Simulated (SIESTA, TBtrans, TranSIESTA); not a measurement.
# H2 between adatoms on two Pt(111) faces, 3 x 3 cell (relaxed at zero bias, lead layers held): electron transport

The experiment to be met: platinum break junctions in hydrogen at 4.2 K show a sharp histogram peak just below 1 G0, assigned to one H2 molecule in the contact (Measurement of the conductance of a hydrogen molecule (2002), arXiv cond-mat/0208407). A study of how the conductance of H2 between adatoms on two Pt(111) faces, 3 x 3 cell (relaxed at zero bias, lead layers held) changes with the level of theory. The current runs along the third cell vector; the first and last atoms are layers of the leads.

Calculated with SIESTA 5.4.2, TBtrans 5.4.2 and TranSIESTA 5.4.2; PBE, numerical atomic orbitals (SZP), PseudoDojo norm-conserving files converted to PSML; other levels are named step by step, in the first sound run; inputs show where later runs differ.

## Step 1: The starting structure

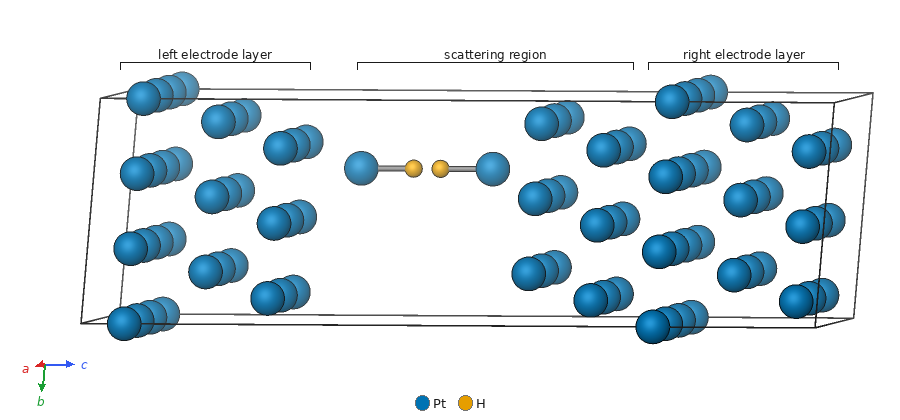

The cell as given, from the side, with the c axis across the page (platinum blue, hydrogen orange). Some periodic images of atoms are drawn too.

The cell holds 76 atoms: 74 Pt and 2 H. Cell: a = 8.422 Å, b = 8.422 Å, c = 24.570 Å, α = 90.0°, β = 90.0°, γ = 60.0°. Regions: left electrode layer, 27 atoms (27 Pt); scattering region, 22 atoms (20 Pt and 2 H); right electrode layer, 27 atoms (27 Pt). The structure's axis is c.

## Step 2: Relaxation with the leads held

The cell was put together by a script, and a conductance hangs on how the channel binds, so the channel relaxes first, in a cell of fixed length. The input lists the atoms that are held; the electrode layers are among them, since they must match the electrode run.

RELAX.fdf reads:

```
SystemLabel RELAX
NumberOfAtoms 76
NumberOfSpecies 2
%block ChemicalSpeciesLabel
  1 78 Pt
  2 1 H
%endblock ChemicalSpeciesLabel
LatticeConstant 1.0 Ang
%block LatticeVectors
  8.421642 0.000000 0.000000
  4.210821 7.293356 0.000000
  0.000000 0.000000 24.570309
%endblock LatticeVectors
AtomicCoordinatesFormat Ang
%block AtomicCoordinatesAndAtomicSpecies
  0.000000 0.000000 1.146040 1
  1.403607 2.431119 1.146040 1
  2.807214 4.862237 1.146040 1
  2.807214 0.000000 1.146040 1
  4.210821 2.431119 1.146040 1
  5.614428 4.862237 1.146040 1
  5.614428 0.000000 1.146040 1
  7.018035 2.431119 1.146040 1
  8.421642 4.862237 1.146040 1
  1.403607 0.810373 3.438121 1
  2.807214 3.241491 3.438121 1
  4.210821 5.672610 3.438121 1
  4.210821 0.810373 3.438121 1
  5.614428 3.241491 3.438121 1
  7.018035 5.672610 3.438121 1
  7.018035 0.810373 3.438121 1
  8.421642 3.241491 3.438121 1
  9.825249 5.672610 3.438121 1
  2.807214 1.620746 5.730201 1
  4.210821 4.051864 5.730201 1
  5.614428 6.482983 5.730201 1
  5.614428 1.620746 5.730201 1
  7.018035 4.051864 5.730201 1
  8.421642 6.482983 5.730201 1
  8.421642 1.620746 5.730201 1
  9.825249 4.051864 5.730201 1
  11.228856 6.482983 5.730201 1
  4.210821 2.431119 7.793074 1
  4.210821 2.431119 9.543074 2
  4.210821 2.431119 10.443074 2
  4.210821 2.431119 12.193074 1
  1.403607 0.810373 14.255946 1
  2.807214 3.241491 14.255946 1
  4.210821 5.672610 14.255946 1
  4.210821 0.810373 14.255946 1
  5.614428 3.241491 14.255946 1
  7.018035 5.672610 14.255946 1
  7.018035 0.810373 14.255946 1
  8.421642 3.241491 14.255946 1
  9.825249 5.672610 14.255946 1
  2.807214 1.620746 16.548027 1
  4.210821 4.051864 16.548027 1
  5.614428 6.482983 16.548027 1
  5.614428 1.620746 16.548027 1
  7.018035 4.051864 16.548027 1
  8.421642 6.482983 16.548027 1
  8.421642 1.620746 16.548027 1
  9.825249 4.051864 16.548027 1
  11.228856 6.482983 16.548027 1
  0.000000 0.000000 18.840108 1
  1.403607 2.431119 18.840108 1
  2.807214 4.862237 18.840108 1
  2.807214 0.000000 18.840108 1
  4.210821 2.431119 18.840108 1
  5.614428 4.862237 18.840108 1
  5.614428 0.000000 18.840108 1
  7.018035 2.431119 18.840108 1
  8.421642 4.862237 18.840108 1
  1.403607 0.810373 21.132188 1
  2.807214 3.241491 21.132188 1
  4.210821 5.672610 21.132188 1
  4.210821 0.810373 21.132188 1
  5.614428 3.241491 21.132188 1
  7.018035 5.672610 21.132188 1
  7.018035 0.810373 21.132188 1
  8.421642 3.241491 21.132188 1
  9.825249 5.672610 21.132188 1
  2.807214 1.620746 23.424269 1
  4.210821 4.051864 23.424269 1
  5.614428 6.482983 23.424269 1
  5.614428 1.620746 23.424269 1
  7.018035 4.051864 23.424269 1
  8.421642 6.482983 23.424269 1
  8.421642 1.620746 23.424269 1
  9.825249 4.051864 23.424269 1
  11.228856 6.482983 23.424269 1
%endblock AtomicCoordinatesAndAtomicSpecies
XC.Functional GGA
XC.Authors PBE
PAO.BasisSize SZP
PAO.EnergyShift 0.01 Ry
PAO.SplitNorm 0.15
Mesh.Cutoff 300 Ry
ElectronicTemperature 800 K
Spin non-polarized
MaxSCFIterations 100
SCF.MustConverge false
SCF.DM.Tolerance 0.0002
SCF.H.Tolerance 0.002 eV
SCF.Mixer.Method Pulay
SCF.Mixer.Weight 0.05
SCF.Mixer.History 10
WriteMullikenPop 1
%block kgrid.MonkhorstPack
  4 0 0 0.0
  0 4 0 0.0
  0 0 2 0.0
%endblock kgrid.MonkhorstPack
MD.TypeOfRun Broyden
MD.Steps 30
MD.MaxForceTol 0.05 eV/Ang
MD.MaxDispl 0.15 Ang
Geometry.Must.Converge false
WriteForces true
WriteMDXmol true
%block Geometry.Constraints
  atom [1 -- 27]
  atom [32 -- 76]
%endblock Geometry.Constraints
```

Command:

```sh
> OMP_NUM_THREADS=1 mpirun -n 8 siesta RELAX.fdf > relax.out
```

Output:

```text
[set-up: chosen lines alone; mixer, timer, moment and ruler lines and repeats of a warning are left out throughout]
                           *  WELCOME TO SIESTA  *
reinit: Reading from file RELAX.fdf
reinit: System Label: RELAX
Semicore shell(s) with  8 electrons included in the valence for Pt
%block PAO.Basis                 # Define Basis set
# WARNING: This information might be incomplete!
Pt                    5                    # Species label, number of l-shells
 n=5   0   1                         # n, l, Nzeta
   2.496
   1.000
 n=6   0   1                         # n, l, Nzeta
   6.393
   1.000
 n=5   1   1                         # n, l, Nzeta
   2.949
   1.000
 n=6   1   1                         # n, l, Nzeta
   6.393
   1.000
 n=5   2   1                         # n, l, Nzeta
   4.859
   1.000
H                     1                    # Species label, number of l-shells
 n=1   0   1 P   1                   # n, l, Nzeta, Polarization, NzetaPol
   5.233
   1.000
%endblock PAO.Basis
siesta: System type = bulk
initatomlists: Number of atoms, orbitals, and projectors:     76   970  2378
redata: Spin configuration                          = none
redata: Mesh Cutoff                                 =   300.0000 Ry
redata: Max. number of SCF Iter                     =      100
Total number of electrons:  1334.000000
siesta: k-grid: Number of k-points = 23
  [ 1 -- 27 ]
  [ 32 -- 76 ]
                        Begin Broyden opt. move =      0
Attempting to read DM from file... Failed...
InitMesh: MESH = 80 x 80 x 256 = 1638400
InitMesh: Mesh cutoff (required, used) =   300.000   300.027 Ry
[...]
iscf     Eharris(eV)        E_KS(eV)     FreeEng(eV)     dDmax    Ef(eV) dHmax(eV)
   scf:    1  -260738.307347  -262153.158629  -262154.940341  0.682988  0.326696 75.614077
   scf:    2  -232072.822194  -254005.463236  -254006.385393  1.522240 -0.057612260.214037
   scf:    3  -262352.469813  -262780.267766  -262782.235421  1.382912 -0.296345 17.478004
   scf:    4  -261033.906285  -262272.052237  -262273.697651  1.246785 -1.520808 74.345564
   scf:    5  -261761.567496  -262028.015353  -262029.453512  0.238259 -1.639731 90.571849
   scf:    6  -261943.913686  -261986.261886  -261987.676873  0.019515 -1.636057 91.628856
   scf:    7  -262572.847169  -262302.974345  -262304.723068  0.402764 -1.709443 65.750113
   scf:    8  -262711.667026  -262575.851749  -262577.822336  0.884931 -1.831242 44.992454
   scf:    9  -262570.937360  -262825.544114  -262827.607277  0.367757 -2.277016 13.687725
   scf:   10  -261281.404583  -262227.043675  -262228.781399  0.254702 -2.270549 56.706444
   scf:   11  -259970.123105  -262134.548059  -262135.998082  1.566871 -2.607716 96.981651
   scf:   12  -263096.232147  -262728.597172  -262730.661201  0.917056 -2.820757 46.131665
[... 68 or more further cycles, with the geometry moves between them ...]
   scf:    8  -262883.447232  -262882.744172  -262884.969858  0.002519 -2.918351  3.198003
   scf:    9  -262884.393073  -262883.836298  -262886.061877  0.005453 -2.919504  1.084958
   scf:   10  -262883.662934  -262883.928964  -262886.153586  0.004500 -2.920609  0.649762
   scf:   11  -262883.996355  -262883.973800  -262886.198470  0.001093 -2.920239  0.219797
   scf:   12  -262883.971053  -262883.978289  -262886.202982  0.000881 -2.919589  0.099487
   scf:   13  -262883.979620  -262883.979526  -262886.204140  0.000287 -2.919467  0.006873
   scf:   14  -262883.979583  -262883.979556  -262886.204145  0.000121 -2.919289  0.003736
   scf:   15  -262883.979557  -262883.979557  -262886.204147  0.000064 -2.919251  0.003063
   scf:   16  -262883.979546  -262883.979552  -262886.204148  0.000073 -2.919279  0.002520
   scf:   17  -262883.979535  -262883.979543  -262886.204148  0.000078 -2.919273  0.003386
   scf:   18  -262883.979542  -262883.979543  -262886.204149  0.000055 -2.919278  0.002104
   scf:   19  -262883.979510  -262883.979527  -262886.204150  0.000142 -2.919306  0.001137
SCF Convergence by DM+H criterion
max |DM_out - DM_in|         :     0.0001420042
max |H_out - H_in|      (eV) :     0.0011366472
SCF cycle converged after 19 iterations
[...]
siesta: E_KS(eV) =          -262883.9795
[...]
Max    0.042061    constrained
[...]
outcoor: Relaxed atomic coordinates (Ang):
[...]
siesta: Final energy (eV):
siesta:  Band Struct. =  -44229.526776
siesta:       Kinetic =   74791.843795
siesta:       Hartree =  324724.960186
siesta:         Edftu =       0.000000
siesta:       Eso     =       0.000000
siesta:    Ext. field =       0.000000
siesta:         Exch. =  -44891.193046
siesta:         Corr. =   -2895.162715
siesta:     Bulk bias =       0.000000
siesta:   Exch.-corr. =  -47786.355761
siesta:  Ion-electron = -734232.293552
siesta:       Ion-ion =  119617.865805
siesta:       Ekinion =       0.000000
siesta: D3 dispersion =       0.000000
siesta:         Total = -262883.979527
siesta:         Fermi =      -2.919306
[...]
WARNING: BASIS_ENTHALPY and BASIS_HARRIS_ENTHALPY files are deprecated. They will be removed in future releases.
[...]
Job completed
Job completed
```

Wall time 53 min (8 MPI ranks of Arm Neoverse N1, shared host); peak memory 2 GiB.

Step by step:

```
step  energy less that of the first step (eV)
   1                                   0.0000
   2                                  -0.1774
   3                                  -0.2625
```

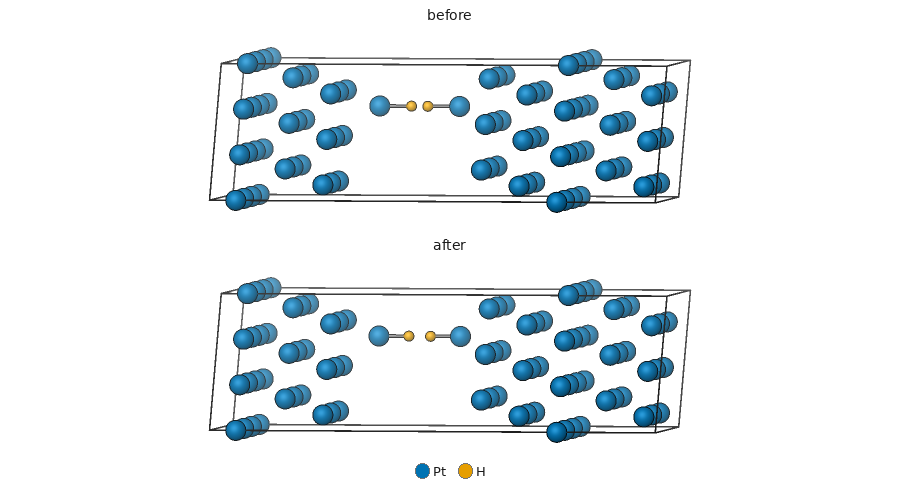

The structure before and after the relaxation, drawn at the same scale.

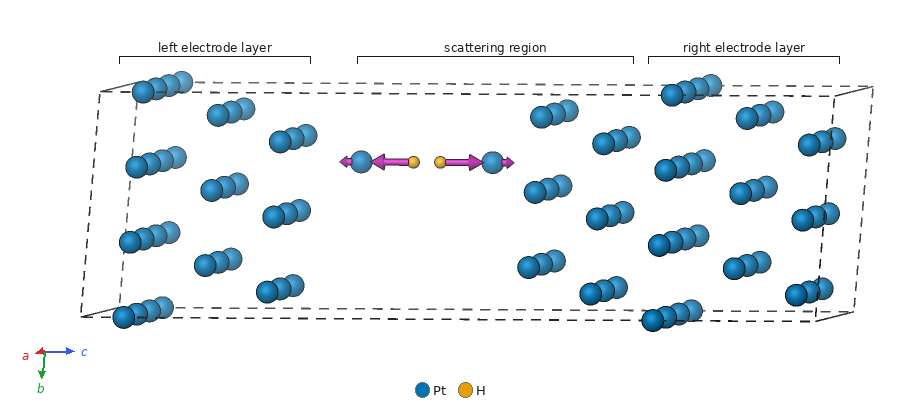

Displacements in the relaxation, exaggerated; the longest in the cell stands for 0.15 Å. Some periodic images of atoms are drawn too.

The atoms that moved most (Å):

```
atom     dx     dy      dz  length
 H29  0.000  0.000  -0.147   0.147
 H30  0.000  0.000   0.147   0.147
Pt28  0.000  0.000  -0.048   0.048
Pt31  0.000  0.000   0.048   0.048
```

This step gave:

* free energy: -262886.2042 eV
* Fermi energy: -2.919 eV
* orbitals: 970
* largest force component on a free atom: 0.04206 eV/Å
* geometry steps: 4

The path lists 3 of the run's 4 geometries; the energy of the last one is missing from the table. From the first geometry to the last the energy changes by -0.288 eV.

## Step 3: The electrode

This step: PBE, numerical atomic orbitals (SZP), PseudoDojo norm-conserving files converted to PSML; periodic bulk run (SIESTA 5.4.2).

System of this step: principal layer of the lead. The cell holds 27 atoms: 27 Pt. Its edges and angles: a = 8.422 Å, b = 8.422 Å, c = 6.876 Å, α = 90.0°, β = 90.0°, γ = 60.0°. The structure's axis is c.

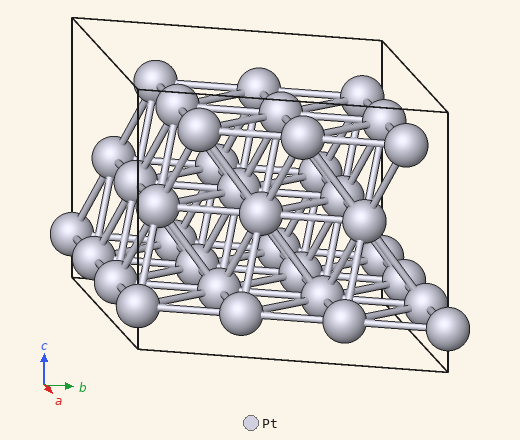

The cell of this step (platinum light grey). Some periodic images of atoms are drawn too.

First the electrode alone: a periodic run of one principal layer, saved for the self-energies. Its Fermi level is the reference for all that follows.

ELEC.fdf reads:

```
SystemLabel ELEC
NumberOfAtoms 27
NumberOfSpecies 2
%block ChemicalSpeciesLabel
  1 78 Pt
  2 1 H
%endblock ChemicalSpeciesLabel
LatticeConstant 1.0 Ang
%block LatticeVectors
  8.421642 0.000000 0.000000
  4.210821 7.293356 0.000000
  0.000000 0.000000 6.876242
%endblock LatticeVectors
AtomicCoordinatesFormat Ang
%block AtomicCoordinatesAndAtomicSpecies
  0.000000 0.000000 1.146040 1
  1.403607 2.431119 1.146040 1
  2.807214 4.862237 1.146040 1
  2.807214 0.000000 1.146040 1
  4.210821 2.431119 1.146040 1
  5.614428 4.862237 1.146040 1
  5.614428 0.000000 1.146040 1
  7.018035 2.431119 1.146040 1
  8.421642 4.862237 1.146040 1
  1.403607 0.810373 3.438121 1
  2.807214 3.241491 3.438121 1
  4.210821 5.672610 3.438121 1
  4.210821 0.810373 3.438121 1
  5.614428 3.241491 3.438121 1
  7.018035 5.672610 3.438121 1
  7.018035 0.810373 3.438121 1
  8.421642 3.241491 3.438121 1
  9.825249 5.672610 3.438121 1
  2.807214 1.620746 5.730201 1
  4.210821 4.051864 5.730201 1
  5.614428 6.482983 5.730201 1
  5.614428 1.620746 5.730201 1
  7.018035 4.051864 5.730201 1
  8.421642 6.482983 5.730201 1
  8.421642 1.620746 5.730201 1
  9.825249 4.051864 5.730201 1
  11.228856 6.482983 5.730201 1
%endblock AtomicCoordinatesAndAtomicSpecies
XC.Functional GGA
XC.Authors PBE
PAO.BasisSize SZP
PAO.EnergyShift 0.01 Ry
PAO.SplitNorm 0.15
Mesh.Cutoff 300 Ry
ElectronicTemperature 300 K
Spin non-polarized
MaxSCFIterations 200
SCF.MustConverge true
SCF.DM.Tolerance 0.0001
SCF.H.Tolerance 0.001 eV
SCF.Mixer.Method Pulay
SCF.Mixer.Weight 0.05
SCF.Mixer.History 10
WriteMullikenPop 1
%block kgrid.MonkhorstPack
  4 0 0 0.0
  0 4 0 0.0
  0 0 14 0.0
%endblock kgrid.MonkhorstPack
Diag.ParallelOverK true
TS.HS.Save true
TS.DE.Save true
```

Command:

```sh
> OMP_NUM_THREADS=1 mpirun -n 8 siesta ELEC.fdf > periodic.lead.out
```

Output:

```text
[set-up: chosen lines alone; mixer, timer, moment and ruler lines and repeats of a warning are left out throughout]
                           *  WELCOME TO SIESTA  *
reinit: Reading from file ELEC.fdf
reinit: System Label: ELEC
Semicore shell(s) with  8 electrons included in the valence for Pt
%block PAO.Basis                 # Define Basis set
# WARNING: This information might be incomplete!
Pt                    5                    # Species label, number of l-shells
 n=5   0   1                         # n, l, Nzeta
   2.496
   1.000
 n=6   0   1                         # n, l, Nzeta
   6.393
   1.000
 n=5   1   1                         # n, l, Nzeta
   2.949
   1.000
 n=6   1   1                         # n, l, Nzeta
   6.393
   1.000
 n=5   2   1                         # n, l, Nzeta
   4.859
   1.000
H                     1                    # Species label, number of l-shells
 n=1   0   1 P   1                   # n, l, Nzeta, Polarization, NzetaPol
   5.233
   1.000
%endblock PAO.Basis
siesta: System type = bulk
initatomlists: Number of atoms, orbitals, and projectors:     27   351   864
redata: Spin configuration                          = none
redata: Mesh Cutoff                                 =   300.0000 Ry
redata: Max. number of SCF Iter                     =      200
Total number of electrons:   486.000000
siesta: k-grid: Number of k-points = 124
Attempting to read DM from file... Failed...
InitMesh: MESH = 80 x 80 x 72 = 460800
InitMesh: Mesh cutoff (required, used) =   300.000   303.015 Ry
[...]
iscf     Eharris(eV)        E_KS(eV)     FreeEng(eV)     dDmax    Ef(eV) dHmax(eV)
   scf:    1   -95847.250513   -95884.187474   -95884.294668  0.682779  0.491974  7.731601
   scf:    2   -95892.651074   -95888.452226   -95888.560196  0.016377  0.281401  7.122550
   scf:    3   -95926.627249   -95912.641841   -95912.770534  0.147823 -2.203333  0.174593
   scf:    4   -95912.542593   -95912.625992   -95912.753660  0.010540 -2.019151  0.386237
   scf:    5   -95912.710858   -95912.673244   -95912.801520  0.005501 -2.117730  0.116549
   scf:    6   -95912.681355   -95912.677812   -95912.806251  0.001598 -2.146819  0.033650
   scf:    7   -95912.677217   -95912.677526   -95912.805951  0.000425 -2.143097  0.043809
   scf:    8   -95912.678574   -95912.678174   -95912.806699  0.001160 -2.157025  0.007678
   scf:    9   -95912.677921   -95912.678071   -95912.806550  0.000657 -2.151346  0.020659
   scf:   10   -95912.678209   -95912.678143   -95912.806637  0.000178 -2.153508  0.014966
   scf:   11   -95912.678147   -95912.678145   -95912.806638  0.000019 -2.153530  0.014880
   scf:   12   -95912.678240   -95912.678211   -95912.806732  0.000264 -2.159129  0.000066
mix: Pulay -- inversion failed, > SVD [rank/size] 7 / 9
   scf:   13   -95912.678211   -95912.678211   -95912.806732  0.000002 -2.159109  0.000007
SCF Convergence by DM+H criterion
max |DM_out - DM_in|         :     0.0000017873
max |H_out - H_in|      (eV) :     0.0000065990
SCF cycle converged after 13 iterations
[...]
siesta: E_KS(eV) =           -95912.6782
[...]
Max    0.015251    constrained
[...]
siesta: Final energy (eV):
siesta:  Band Struct. =  -15826.572547
siesta:       Kinetic =   27271.353435
siesta:       Hartree =   14297.328232
siesta:         Edftu =       0.000000
siesta:       Eso     =       0.000000
siesta:    Ext. field =       0.000000
siesta:         Exch. =  -16374.892643
siesta:         Corr. =   -1059.540704
siesta:     Bulk bias =       0.000000
siesta:   Exch.-corr. =  -17434.433347
siesta:  Ion-electron =  -59200.020860
siesta:       Ion-ion =  -60846.905670
siesta:       Ekinion =       0.000000
siesta: D3 dispersion =       0.000000
siesta:         Total =  -95912.678211
siesta:         Fermi =      -2.159109
[...]
WARNING: BASIS_ENTHALPY and BASIS_HARRIS_ENTHALPY files are deprecated. They will be removed in future releases.
[...]
Mulliken Atomic Populations:
Atom #   charge [q] valence [e]  Species
     1     0.000065   17.999935  Pt
     2    -0.000026   18.000026  Pt
     3    -0.000026   18.000026  Pt
     4    -0.000026   18.000026  Pt
     5     0.000049   17.999951  Pt
     6    -0.000026   18.000026  Pt
     7    -0.000026   18.000026  Pt
     8    -0.000026   18.000026  Pt
     9     0.000049   17.999951  Pt
    10     0.000004   17.999996  Pt
    11    -0.000007   18.000007  Pt
    12     0.000004   17.999996  Pt
    13    -0.000007   18.000007  Pt
    14    -0.000007   18.000007  Pt
    15     0.000001   17.999999  Pt
    16     0.000004   17.999996  Pt
    17     0.000001   17.999999  Pt
    18     0.000001   17.999999  Pt
    19     0.000001   17.999999  Pt
    20     0.000001   17.999999  Pt
    21     0.000004   17.999996  Pt
    22     0.000001   17.999999  Pt
    23    -0.000007   18.000007  Pt
    24    -0.000007   18.000007  Pt
    25     0.000004   17.999996  Pt
    26    -0.000007   18.000007  Pt
    27     0.000004   17.999996  Pt
--------------------
 Total    -0.000000
[...]
Job completed
Job completed
```

It took 90 s on 8 MPI ranks; peak memory 1.7 GiB.

This step gave:

* free energy: -95912.8067 eV
* Fermi energy: -2.159 eV
* orbitals: 351
* largest coupling past the next principal layer: 0 eV

SIESTA lists orbital radii in bohr. The longest on the lead's atoms, 6.39 bohr, is 3.38 Å, so two such orbitals overlap up to 6.77 Å; the nearest atoms of layers two apart are 9.31 Å apart. The projectors of the pseudopotentials let the Hamiltonian reach a little farther than the overlap.

A principal layer may touch only the next one. The stored Hamiltonian has no element past the next layer.

(Part 1 of 4 ends here.)

[Logs are printed without paths, hosts, clocks, repeated set-up lines and the standing remarks that a program may print on its own settings, such as how far it seeks lower states.]

[Hosts, paths, dates, database ids (printed as entryN), source tags and the programs' standing remarks are cut or masked in the printed files.]

[The hand estimate by Mott's formula is printed only where it lies within 25 % of the full integral.]
